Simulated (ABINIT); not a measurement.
# Bands of AgCl along high-symmetry lines

AgCl (space group Pm3̄m, No. 221), a = 3.434 Å. These bands were computed with LDA in ABINIT (a plane-wave cutoff of 1061 eV). Dots are the computed points. Zero is the top of the valence band.

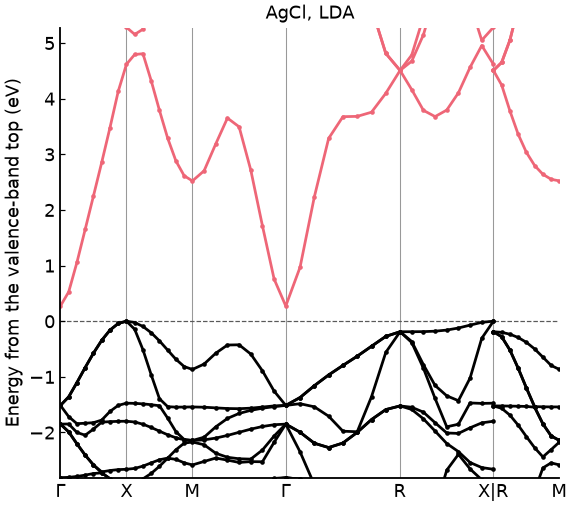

Along this path the valence-band top lies at X and the conduction-band bottom at Γ. That makes an indirect gap of 0.27 eV. Vertical transitions start at 1.79 eV, at Γ. LDA as a rule gives too small a gap, so the measured one is probably larger. Spin–orbit coupling isn't included. AgCl normally takes another structure (Fm3̄m).

Wall times in the study that this comes from, which may hold more runs than are used here (ABINIT, LDA, AgCl, 2 atoms, cutoff 39 Ha), all on 4 MPI ranks of Arm Neoverse V2, shared host:

| run | k-mesh | wall time |
| --- | --- | --- |
| SCF | 6×6×6 | 8.9 s |
| bands | – | 11 s |

Each time is that of one step. Some steps read the files of earlier runs, which need not all be listed here.
